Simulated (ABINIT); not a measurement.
System: Bi, space group Im-3m (No. 229).

Structure:
```xyz
1
Lattice="-1.9814 1.9814 1.9814 1.9814 -1.9814 1.9814 1.9814 1.9814 -1.9814" Properties=species:S:1:pos:R:3 pbc="T T T"
Bi    0.0000    0.0000    0.0000
```

Method: plane-wave DFT, no spin polarisation; energies at scaled volumes of the given cell, shape and fractions fixed, counted from the fit's minimum, third-order Birch-Murnaghan fit (ABINIT 10.8.3). Level: LDA.

- k mesh: 9×9×9
- occupations: Fermi–Dirac
- smearing width: 0.05 eV
- potentials: JTH PAW LDA v2.0
- wave cutoff: 571.4 eV
- program settings: ecut fine grid 1142.88 eV

What does the calculation give for the energy against volume? The volume takes the values 29.25, 29.87, 30.49, 31.12, 31.74, 32.36, 32.98 Å³/atom.

A third-order Birch–Murnaghan fit gives V0 = 29.36 Å³/atom, B0 = 65.6 GPa and B′ = 4.9. The energy rises from 0.08 meV/atom at volume 29.25 Å³/atom to 72.71 meV/atom at 32.98 Å³/atom.

| volume (Å³/atom) | energy (meV/atom) |
| --- | --- |
| 29.25 | 0.08 |
| 29.87 | 1.79 |
| 30.49 | 8.33 |
| 31.12 | 19.18 |
| 31.74 | 33.84 |
| 32.36 | 51.82 |
| 32.98 | 72.71 |

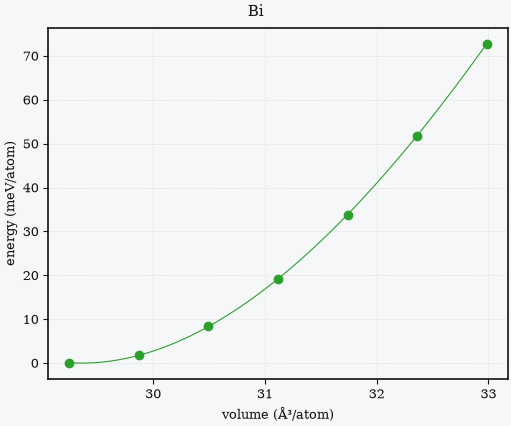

Note: the fit and the printed pressures don't fully agree, or the minimum lies near the end of the range; pressures at fixed basis lie under the slope of the energies; spin-orbit coupling left out, heavy elements; the cutoff is too low for a sound stress, which is left out.

Run time: the LDA equation of state behind this took 73 s of wall time on one thread of Arm Neoverse V1. Command: `abinit run.abi > log 2>&1`. The host was shared with other jobs, which can slow a run.
